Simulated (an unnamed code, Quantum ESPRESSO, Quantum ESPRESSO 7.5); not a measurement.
# Charging W(100), 5 layers

Aim: potential against charge for W(100), 5 layers facing a metal electrode, and the capacitance that follows.

Method: plane-wave DFT, PBE, GBRV ultrasoft pseudopotentials (geometry by the unnamed code with PAW datasets; geometry under PBE), in Quantum ESPRESSO 7.5.

**Measured values to reproduce.**

“Anisotropic work function of elemental crystals” (2019, arxiv:1902.07811) quotes from earlier work for W (clean (100) face, which reconstructs): work function (clean (100) face, which reconstructs) 4.65 eV.

### 1. Starting point

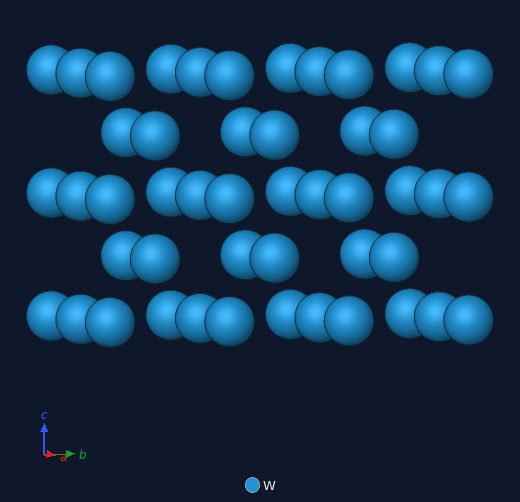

The cell as given, from the side, with the c axis up (tungsten blue). 2×3×1 cells are drawn. Some periodic images of atoms are drawn too.

The cell holds 5 atoms: 5 W. Cell: a = 3.160 Å, b = 3.160 Å, c = 21.320 Å, α = 90.0°, β = 90.0°, γ = 90.0°. It derives from W. Vacuum lies along c.

### 2. Relaxation with the unnamed code

A relaxation in the unnamed code fixes the structure of this slab for the runs on it.

input.yaml reads:

```yaml
crystal:
  lattice:
    - [3.16, 0.0, 0.0]
    - [0.0, 3.16, 0.0]
    - [0.0, 0.0, 21.32]
  atoms:
    - { symbol: W, position: [0.0, 0.0, 0.351782364] }
    - { symbol: W, position: [0.5, 0.5, 0.425891182] }
    - { symbol: W, position: [0.0, 0.0, 0.5] }
    - { symbol: W, position: [0.5, 0.5, 0.574108818] }
    - { symbol: W, position: [0.0, 0.0, 0.648217636] }
kpoints:
  mp_grid: { grid: [8, 8, 1] }
hamiltonian:
  xc: pbe
scf:
  occupations: { method: fermi_dirac, width: 0.1 }
  convergence: { dr2_threshold: 1.0e-08 }
efield:
  axis: 3
  dipole_correction: true
  ramp_position: 0.97
  ramp_width: 0.04
relax:
  f_tol: 0.01
  constraints: [{ sites: [0, 1, 2] }]
output:
  write_potential: true
  write_density: true
  volumetric_format: npy
```

Command:

```bash
$ dft run input.yaml --threads 4 --pin off --max-ram 8192MiB --backend cpu --events-out ev --progress --plain --runs-dir out
```

Numbers of over 12 decimals in the logs are rounded to 6 here.

Output:

```text
Engine: dft, aarch64-unknown-linux-gnu
Pseudopotentials: kind: paw
Pseudopotential: W, paw, valence charge 14, recommended cutoff 420 eV (normal), W.paw
Functional definition: PBE
  parameter kappa = 0.804
  parameter beta = 0.066725
  exchange = pbe_x(kappa = kappa, mu = beta*pi^2/3)
  correlation = pbe_c(beta = beta)
Crystal: 5 atoms, lattice volume = 212.893 Å³
Basis set: ecut = 420 eV, 4207 PW (Γ), exchange–correlation on 48×48×288 points (8 copies of the dense FFT grid, shifted against one another)
Bands: 42, of which v1, the nominal top of the filled ones, is band 35 counted from 1 (34 counted from 0)
Symmetry: 8 space group operations
k-points: 15 of 64
Non-local potential: W, projectors of the file, l = 0: 3, l = 1: 2, l = 2: 2, l = 3: 1
PAW form: soft (Blöchl's): semilocal exchange-correlation on the pseudo side does not see the compensation charge
PAW one-centre angular grid: W, 590 points (default); XC on 64 Gauss nodes
Initial density: superposition of atomic densities (neutral atoms: chi_scale 0, normalization atom), corrected by the library's trained network
Initial wavefunctions: pseudopotential atomic-orbital guess
Functional: x = pbe(κ = 0.804, μ = 0.219515), c = pbe(β = 0.066725)
SCF iter   1: F=—  HF=-51918.967523 eV  |F-HF|=—  |Δ(HF+E_count)|=         —  Δρ=6.11e-3  dr2=2.29e-1  ethr=1.77e-3  p=-0.001 e·Å  D=-6.61e-4 V/Å  ΔV_dip=0.01 eV  dr2_dipole=5.07e-4  V_vac-E_F(+/−)=4.37/4.36 eV  ⟨swp⟩=8.7  Hψ=3018  notcnv=0
efield: sawtooth ramp at fractional position 0.9700 (set: `efield.ramp_position`, or a place that a band, a saddle search or an elastic batch's reference lends), width 0.0400; the density the first Hamiltonian is built on has a dipole p = -0.001 e·Å; the dipole correction subtracts the counter field D = -6.61e-4 V/Å, which shifts the + side's vacuum level by +0.01 eV against the − side's; the planar-averaged density in the ramp window peaks in size at 7.1e-5 e/Å³
preconditioner: auto → LDOS  [metal: Δε(μ)=0.043 eV  Ē_g=4.220 eV  σ=0.100 eV  W_gap=0.11  n_scr=42 (ndim 8)  ℏωp=13.9 eV  f_vac=0.526  D(μ)=5.77/eV (n_scr^D=42)  β→1.0]
SCF iter   2: F=—  HF=-51918.952914 eV  |F-HF|=—  |Δ(HF+E_count)|=   1.46e-2  Δρ=4.42e-3  dr2=9.72e-2  ethr=3.28e-4  p=-0.000 e·Å  D=-5.84e-5 V/Å  ΔV_dip=0.00 eV  dr2_dipole=3.68e-6  V_vac-E_F(+/−)=4.27/4.27 eV  ⟨swp⟩=2.3  Hψ=1086  notcnv=0
SCF iter   3: F=—  HF=-51918.943039 eV  |F-HF|=—  |Δ(HF+E_count)|=   9.87e-3  Δρ=1.15e-3  dr2=6.54e-3  ethr=1.39e-4  p=-0.000 e·Å  D=-7.79e-5 V/Å  ΔV_dip=0.00 eV  dr2_dipole=3.97e-6  V_vac-E_F(+/−)=4.27/4.27 eV  ⟨swp⟩=2.0  Hψ=949  notcnv=0
SCF iter   4: F=—  HF=-51918.942871 eV  |F-HF|=—  |Δ(HF+E_count)|=   1.68e-4  Δρ=2.87e-4  dr2=2.60e-4  ethr=9.34e-6  p=-0.000 e·Å  D=-2.08e-5 V/Å  ΔV_dip=0.00 eV  dr2_dipole=1.05e-7  V_vac-E_F(+/−)=4.25/4.25 eV  ⟨swp⟩=2.4  Hψ=880  notcnv=0
SCF iter   5: F=—  HF=-51918.942937 eV  |F-HF|=—  |Δ(HF+E_count)|=   6.59e-5  Δρ=1.12e-4  dr2=2.74e-5  ethr=3.72e-7  p=-0.000 e·Å  D=-2.73e-6 V/Å  ΔV_dip=0.00 eV  dr2_dipole=2.36e-9  V_vac-E_F(+/−)=4.24/4.24 eV  ⟨swp⟩=3.5  Hψ=1176  notcnv=0
SCF iter   6: F=—  HF=-51918.942959 eV  |F-HF|=—  |Δ(HF+E_count)|=   2.20e-5  Δρ=3.28e-5  dr2=2.66e-6  ethr=3.91e-8  p=0.000 e·Å  D=1.31e-6 V/Å  ΔV_dip=-0.00 eV  dr2_dipole=6.03e-11  V_vac-E_F(+/−)=4.24/4.24 eV  ⟨swp⟩=2.4  Hψ=1063  notcnv=0
SCF iter   7: F=—  HF=-51918.943166 eV  |F-HF|=—  |Δ(HF+E_count)|=   2.07e-4  Δρ=8.54e-6  dr2=9.71e-8  ethr=3.80e-9  p=0.000 e·Å  D=2.69e-6 V/Å  ΔV_dip=-0.00 eV  dr2_dipole=5.37e-11  V_vac-E_F(+/−)=4.24/4.24 eV  ⟨swp⟩=3.2  Hψ=1242  notcnv=0
SCF iter   8: F=—  HF=-51918.943166 eV  |F-HF|=—  |Δ(HF+E_count)|=   4.02e-7  Δρ=2.16e-6  dr2=1.71e-8  ethr=1.43e-11  p=0.000 e·Å  D=3.56e-6 V/Å  ΔV_dip=-0.00 eV  dr2_dipole=6.67e-12  V_vac-E_F(+/−)=4.24/4.24 eV  ⟨swp⟩=12.4  Hψ=5255  notcnv=0
SCF iter   9: F=-51918.943166 eV  HF=-51918.943166 eV  |F-HF|=8.95e-10  |Δ(HF+E_count)|=   1.21e-8  Δρ=6.40e-7  dr2=1.65e-9  ethr=1.43e-11  p=0.000 e·Å  D=3.84e-6 V/Å  ΔV_dip=-0.00 eV  dr2_dipole=2.57e-15  V_vac-E_F(+/−)=4.24/4.24 eV  ⟨swp⟩=11.1  Hψ=4593  notcnv=0
SCF 1 converged in 9 iterations: F = -51918.943166 eV  dr2 = 1.65e-9
  greatest PAW one-centre occupation: 1.000 electrons in one spin orbital (limit 2), on the W atom at site 4 (counted from 0), in its partial waves of l = 0
relax step   1: F+E_penalty+E_count = -51918.94316648 eV  Δ(F+E_penalty+E_count) = +0.000e0 eV  max|allowed force component| = 1.640e0 eV/Å  Δτ_max = 0.0000 Å  (9 SCF iters, accepted)
Initial density: handed on by an earlier stage of this run
Initial wavefunctions: those handed on with the density
SCF iter   1: F=—  HF=-51918.970458 eV  |F-HF|=—  |Δ(HF+E_count)|=         —  Δρ=1.38e-2  dr2=2.85e0  ethr=3.10e-3  p=0.000 e·Å  D=1.95e-6 V/Å  ΔV_dip=-0.00 eV  dr2_dipole=9.21e-1  V_vac-E_F(+/−)=4.28/4.28 eV  ⟨swp⟩=6.5  Hψ=1910  notcnv=0
efield: sawtooth ramp at fractional position 0.9700 (set: `efield.ramp_position`, or a place that a band, a saddle search or an elastic batch's reference lends), width 0.0400; the density the first Hamiltonian is built on has a dipole p = 0.000 e·Å; the dipole correction subtracts the counter field D = 1.95e-6 V/Å, which shifts the + side's vacuum level by -0.00 eV against the − side's; the planar-averaged density in the ramp window peaks in size at 3.2e-6 e/Å³
preconditioner: auto → LDOS  [metal: Δε(μ)=0.024 eV  Ē_g=4.376 eV  σ=0.100 eV  W_gap=0.06  n_scr=42 (ndim 8)  ℏωp=13.9 eV  f_vac=0.535  D(μ)=5.14/eV (n_scr^D=34)  β→1.0]
SCF iter   2: F=—  HF=-51918.877995 eV  |F-HF|=—  |Δ(HF+E_count)|=   9.25e-2  Δρ=5.08e-3  dr2=2.14e-1  ethr=3.10e-3  p=0.013 e·Å  D=1.13e-2 V/Å  ΔV_dip=-0.24 eV  dr2_dipole=2.64e-3  V_vac-E_F(+/−)=3.98/4.22 eV  ⟨swp⟩=2.3  Hψ=955  notcnv=0
SCF iter   3: F=—  HF=-51918.858988 eV  |F-HF|=—  |Δ(HF+E_count)|=   1.90e-2  Δρ=2.15e-3  dr2=4.98e-2  ethr=3.05e-4  p=0.003 e·Å  D=2.82e-3 V/Å  ΔV_dip=-0.06 eV  dr2_dipole=3.51e-3  V_vac-E_F(+/−)=4.18/4.24 eV  ⟨swp⟩=2.8  Hψ=1129  notcnv=0
SCF iter   4: F=—  HF=-51918.854497 eV  |F-HF|=—  |Δ(HF+E_count)|=   4.49e-3  Δρ=4.74e-4  dr2=2.54e-3  ethr=7.12e-5  p=0.005 e·Å  D=4.37e-3 V/Å  ΔV_dip=-0.09 eV  dr2_dipole=5.05e-4  V_vac-E_F(+/−)=4.14/4.24 eV  ⟨swp⟩=2.0  Hψ=829  notcnv=0
SCF iter   5: F=—  HF=-51918.854421 eV  |F-HF|=—  |Δ(HF+E_count)|=   7.57e-5  Δρ=1.54e-4  dr2=9.01e-5  ethr=3.63e-6  p=0.006 e·Å  D=4.82e-3 V/Å  ΔV_dip=-0.10 eV  dr2_dipole=8.98e-7  V_vac-E_F(+/−)=4.13/4.24 eV  ⟨swp⟩=2.0  Hψ=920  notcnv=0
[...]
SCF iter   5: F=—  HF=-51919.061260 eV  |F-HF|=—  |Δ(HF+E_count)|=   1.94e-4  Δρ=1.13e-4  dr2=6.10e-5  ethr=3.35e-6  p=0.007 e·Å  D=5.85e-3 V/Å  ΔV_dip=-0.12 eV  dr2_dipole=1.59e-6  V_vac-E_F(+/−)=4.13/4.25 eV  ⟨swp⟩=2.1  Hψ=934  notcnv=0
SCF iter   6: F=—  HF=-51919.061241 eV  |F-HF|=—  |Δ(HF+E_count)|=   1.97e-5  Δρ=4.06e-5  dr2=4.91e-6  ethr=8.71e-8  p=0.007 e·Å  D=5.83e-3 V/Å  ΔV_dip=-0.12 eV  dr2_dipole=1.28e-7  V_vac-E_F(+/−)=4.13/4.25 eV  ⟨swp⟩=2.0  Hψ=907  notcnv=0
SCF iter   7: F=—  HF=-51919.061460 eV  |F-HF|=—  |Δ(HF+E_count)|=   2.19e-4  Δρ=1.62e-5  dr2=1.34e-6  ethr=7.02e-9  p=0.007 e·Å  D=5.84e-3 V/Å  ΔV_dip=-0.12 eV  dr2_dipole=1.69e-7  V_vac-E_F(+/−)=4.13/4.25 eV  ⟨swp⟩=2.8  Hψ=1062  notcnv=0
SCF iter   8: F=—  HF=-51919.061460 eV  |F-HF|=—  |Δ(HF+E_count)|=   5.52e-8  Δρ=3.56e-6  dr2=4.55e-8  ethr=1.91e-9  p=0.007 e·Å  D=5.85e-3 V/Å  ΔV_dip=-0.12 eV  dr2_dipole=1.92e-9  V_vac-E_F(+/−)=4.13/4.25 eV  ⟨swp⟩=2.2  Hψ=898  notcnv=0
SCF iter   9: F=—  HF=-51919.061460 eV  |F-HF|=—  |Δ(HF+E_count)|=   6.58e-8  Δρ=1.70e-6  dr2=1.69e-8  ethr=1.43e-11  p=0.007 e·Å  D=5.86e-3 V/Å  ΔV_dip=-0.12 eV  dr2_dipole=9.23e-10  V_vac-E_F(+/−)=4.13/4.25 eV  ⟨swp⟩=11.9  Hψ=5123  notcnv=0
SCF iter  10: F=-51919.061460 eV  HF=-51919.061460 eV  |F-HF|=5.09e-10  |Δ(HF+E_count)|=   2.95e-9  Δρ=5.85e-7  dr2=1.97e-9  ethr=1.43e-11  p=0.007 e·Å  D=5.86e-3 V/Å  ΔV_dip=-0.12 eV  dr2_dipole=2.12e-11  V_vac-E_F(+/−)=4.13/4.25 eV  ⟨swp⟩=10.3  Hψ=4433  notcnv=0
SCF 3 converged in 10 iterations: F = -51919.061460 eV  dr2 = 1.97e-9
relax step   3: F+E_penalty+E_count = -51919.06146010 eV  Δ(F+E_penalty+E_count) = -1.183e-1 eV  max|allowed force component| = 1.300e-1 eV/Å  Δτ_max = 0.0954 Å  (10 SCF iters, accepted)
[...]
relax step   4: F+E_penalty+E_count = -51919.06214726 eV  Δ(F+E_penalty+E_count) = -6.872e-4 eV  max|allowed force component| = 1.307e-2 eV/Å  Δτ_max = 0.0104 Å  (7 SCF iters, accepted)
SCF iter   1: F=—  HF=-51919.062015 eV  |F-HF|=—  |Δ(HF+E_count)|=         —  Δρ=2.52e-4  dr2=9.65e-4  ethr=3.23e-6  p=0.007 e·Å  D=5.66e-3 V/Å  ΔV_dip=-0.12 eV  dr2_dipole=3.10e-4  V_vac-E_F(+/−)=4.13/4.25 eV  ⟨swp⟩=2.0  Hψ=1074  notcnv=0
efield: sawtooth ramp at fractional position 0.9700 (set: `efield.ramp_position`, or a place that a band, a saddle search or an elastic batch's reference lends), width 0.0400; the density the first Hamiltonian is built on has a dipole p = 0.007 e·Å; the dipole correction subtracts the counter field D = 5.66e-3 V/Å, which shifts the + side's vacuum level by -0.12 eV against the − side's; the planar-averaged density in the ramp window peaks in size at 4.1e-6 e/Å³
preconditioner: auto → LDOS  [metal: Δε(μ)=0.031 eV  Ē_g=4.266 eV  σ=0.100 eV  W_gap=0.08  n_scr=42 (ndim 8)  ℏωp=13.9 eV  f_vac=0.529  D(μ)=5.41/eV (n_scr^D=34)  β→1.0]
SCF iter   2: F=—  HF=-51919.061985 eV  |F-HF|=—  |Δ(HF+E_count)|=   3.04e-5  Δρ=1.13e-4  dr2=1.47e-4  ethr=1.38e-6  p=0.007 e·Å  D=5.77e-3 V/Å  ΔV_dip=-0.12 eV  dr2_dipole=5.57e-6  V_vac-E_F(+/−)=4.13/4.25 eV  ⟨swp⟩=1.5  Hψ=764  notcnv=0
SCF iter   3: F=—  HF=-51919.061975 eV  |F-HF|=—  |Δ(HF+E_count)|=   9.81e-6  Δρ=6.52e-5  dr2=3.79e-5  ethr=2.09e-7  p=0.007 e·Å  D=5.70e-3 V/Å  ΔV_dip=-0.12 eV  dr2_dipole=1.68e-6  V_vac-E_F(+/−)=4.13/4.25 eV  ⟨swp⟩=2.1  Hψ=876  notcnv=0
SCF iter   4: F=—  HF=-51919.061953 eV  |F-HF|=—  |Δ(HF+E_count)|=   2.18e-5  Δρ=9.47e-6  dr2=6.84e-7  ethr=5.41e-8  p=0.007 e·Å  D=5.69e-3 V/Å  ΔV_dip=-0.12 eV  dr2_dipole=5.07e-8  V_vac-E_F(+/−)=4.13/4.25 eV  ⟨swp⟩=2.1  Hψ=869  notcnv=0
SCF iter   5: F=—  HF=-51919.062160 eV  |F-HF|=—  |Δ(HF+E_count)|=   2.07e-4  Δρ=6.36e-6  dr2=3.09e-7  ethr=9.77e-10  p=0.007 e·Å  D=5.69e-3 V/Å  ΔV_dip=-0.12 eV  dr2_dipole=3.46e-9  V_vac-E_F(+/−)=4.13/4.25 eV  ⟨swp⟩=3.1  Hψ=1015  notcnv=0
SCF iter   6: F=—  HF=-51919.062160 eV  |F-HF|=—  |Δ(HF+E_count)|=   1.03e-8  Δρ=1.52e-6  dr2=1.86e-8  ethr=4.42e-10  p=0.007 e·Å  D=5.67e-3 V/Å  ΔV_dip=-0.12 eV  dr2_dipole=7.23e-11  V_vac-E_F(+/−)=4.13/4.25 eV  ⟨swp⟩=2.0  Hψ=789  notcnv=0
SCF iter   7: F=-51919.062160 eV  HF=-51919.062160 eV  |F-HF|=1.73e-9  |Δ(HF+E_count)|=  5.31e-10  Δρ=4.68e-7  dr2=1.86e-9  ethr=1.43e-11  p=0.007 e·Å  D=5.66e-3 V/Å  ΔV_dip=-0.12 eV  dr2_dipole=3.06e-11  V_vac-E_F(+/−)=4.13/4.25 eV  ⟨swp⟩=11.5  Hψ=4796  notcnv=0
SCF 5 converged in 7 iterations: F = -51919.062160 eV  dr2 = 1.86e-9
relax step   5: F+E_penalty+E_count = -51919.06216007 eV  Δ(F+E_penalty+E_count) = -1.280e-5 eV  max|allowed force component| = 8.530e-3 eV/Å  Δτ_max = 0.0027 Å  (7 SCF iters, accepted)
NSCF: frozen V_eff on 15 k-points
the band table was solved once a step of the walk had ended and its energy, with any forces and stress, was formed, with the checks that follow a solve (3069 applications of the Hamiltonian). They found nothing against the state; the energy, forces and stress were not computed again (output.eigenvalues in the input reference)
WARN: The output density's exchange-correlation potential varies sharply where the density is thin. Do not read a vacuum level from v_tot or v_xc, or from such a field of the output density. On a cell that repeats whose density bears no net charge and no dipole along the vacuum's axis use v_es (v_loc + v_h of the components); under efield.dipole_correction with no amplitude use v_es + v_field, which holds any externa [...]
SCF converged after 7 iterations
Free energy (F): -51919.062160 eV
Harris-Foulkes:  -51919.062160 eV  (|F-HF|=1.73e-9)
Internal energy: -51918.887276 eV  (E = F + TS)
E sigma→0 (E₀):  -51918.974718 eV
Entropy (-TS):   -0.174884 eV (-34.977 meV/atom)
Fermi energy:    5.870394 eV
Dipole field:    D = 0.005657 V/Å  (p = 0.006655 e·Å, saw-weighted, corrected)
Work function:   Φ+ = 4.1295 eV   Φ− = 4.2502 eV
Levels:          The Fermi level and band energies are counted from a zero that moves with the ramp; work functions are not
--- Per-component energies (eV) ---
  E_band       = -1558.959903
  E_kinetic    = 2239.413727
  E_local      = -66460.581267  (includes V_loc(G=0)·N_el)
  E_nonlocal   = 8.083918
  E_hartree    = 32231.946135
  E_xc         = -1327.478620
  E_vxc        = -1184.435819  (∫ρ·V_xc dr)
  E_paw        = -42812.979763  (= ΣΔE_a)
  E_vpaw       = -625.252016  (= ΣTr[D̂ρ^β])
  E_aug_tail   = -0.000292  (compensation charges beyond the density's cutoff)
  E_efield     = 0.000019  (sawtooth field / dipole correction)
  E_vefield    = -0.082523  (∫n·V_field dr)
  E_ewald      = 24202.708868
  E_smearing   = -0.174884  (= −TS)
  E_closure    = -0.000000  (closes the sum)
  Σ components = -51919.062160   (vs F -51919.062160, Δ=0.00e0)
--- Forces (eV/Å), atoms counted from 1 ---
  atom   1  W      0.00000000    -0.00000000     1.18372390
  atom   2  W     -0.00000000     0.00000000    -1.15015222
  atom   3  W     -0.00000000     0.00000000    -0.04317914
  atom   4  W      0.00000000     0.00000000     0.00853005
  atom   5  W      0.00000000    -0.00000000     0.00107755
  max |Σ_I F_I| component: 1.47e-7 eV/Å
--- Band table (eV; the first three rows and the last of 15) ---
  k-point 0: bands = [... 31 lower, 5.2079, 5.2079, 5.5062, 5.6382, 5.7982, 5.9589, 5.9680, 5.9680, ... 3 higher]
  k-point 1: bands = [... 31 lower, 5.1442, 5.2738, 5.2770, 5.4191, 5.8227, 6.0911, 6.7327, 6.7919, ... 3 higher]
  k-point 2: bands = [... 31 lower, 4.6909, 4.7810, 5.0773, 5.1483, 6.5245, 6.5766, 6.6446, 6.9702, ... 3 higher]
  k-point 14: bands = [... 31 lower, 4.9220, 4.9220, 7.6337, 7.6337, 7.6949, 7.8311, 8.2475, 8.2475, ... 3 higher]
--- Relaxed structure (5 steps of the walk, 4 accepted, 0 SCFs on fresh bases) ---
  F+E_penalty+E_count = -51919.06216007 eV   max|allowed force component| = 8.530e-3 eV/Å
  atoms:
    - { symbol: W, position: [0.0, 0.0, 0.351782364] }
    - { symbol: W, position: [0.500000, 0.500000, 0.425891] }
    - { symbol: W, position: [0.0, 0.0, 0.5] }
    - { symbol: W, position: [0.500000, 0.500000, 0.577123] }
    - { symbol: W, position: [-5.3932163173605924e-18, 0, 0.644103] }
```

It took 17 s on 4 threads of Arm Neoverse V1, shared host; peak memory 0.53 GiB; 63 s of CPU time.

The steps of the relaxation:

| step | energy less that of the first step (eV) | largest force component (eV/Å) |
| --- | --- | --- |
| 1 | 0.0000 | 1.6397 |
| 2 | 0.0885 | 2.4132 |
| 3 | -0.1183 | 0.1300 |
| 4 | -0.1190 | 0.0131 |
| 5 | -0.1190 | 0.0085 |

Relaxation step 2 was tried and not accepted.

Forces are held to the 8 operations that the run works with; a distortion that breaks them can't arise in this run.

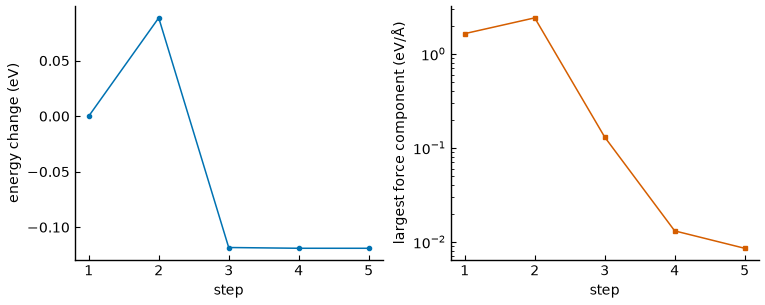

Energy and largest force along the relaxation.

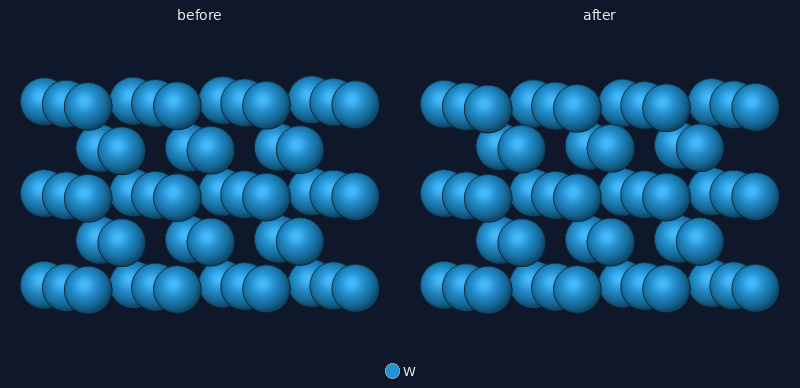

The structure before and after the relaxation, drawn at the same scale.

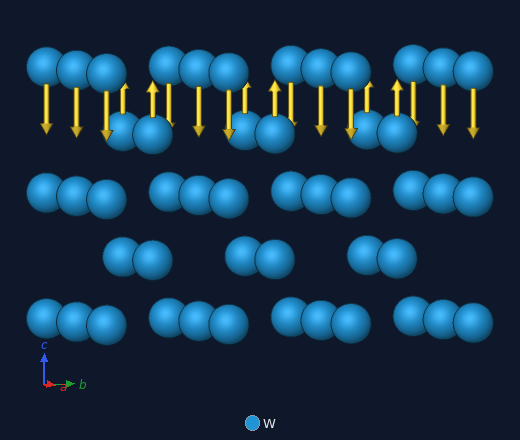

Displacements in the relaxation, exaggerated; the longest in the cell stands for 0.09 Å. 2×3×1 cells are drawn. Some periodic images of atoms are drawn too.

The atoms that moved most (Å):

| atom | dx | dy | dz | length |
| --- | --- | --- | --- | --- |
| W5 | 0.000 | 0.000 | -0.088 | 0.088 |
| W4 | 0.000 | 0.000 | 0.064 | 0.064 |

Final coordinates:

```xyz
5
Lattice="3.1600 0.0000 0.0000 0.0000 3.1600 0.0000 0.0000 0.0000 21.3200" Properties=species:S:1:pos:R:3
W     0.0000    0.0000    7.5000
W     1.5800    1.5800    9.0800
W     0.0000    0.0000   10.6600
W     1.5800    1.5800   12.3043
W     0.0000    0.0000   13.7323
```

The relaxation lowers the energy by 24 meV an atom. Held were the atoms numbered 1, 2 and 3; the forces quoted are those on the free ones.

Read from the output:

- free energy: -51919.0622 eV
- energy at zero smearing: -51918.9747 eV
- smearing term TS: 0.1749 eV
- Fermi energy: 5.870 eV
- symmetry operations: 8
- work function of the upper face: 4.130 eV
- work function of the lower face: 4.250 eV
- dipole along the normal: 0.006655 e·Å

(Part 1 of 6 ends here.)

[Logs are printed without paths, hosts, clocks, repeated set-up lines and the standing remarks that a program may print on its own settings, such as how far it seeks lower states.]

[Hosts, paths, dates, database ids (printed as entryN), source tags and the programs' standing remarks are cut or masked in the printed files.]

[Maps of the electrostatic potential energy from the unnamed code leave out the sawtooth potential of an applied field or a dipole correction, so their vacuum need not be flat; planar profiles and work functions include it.]
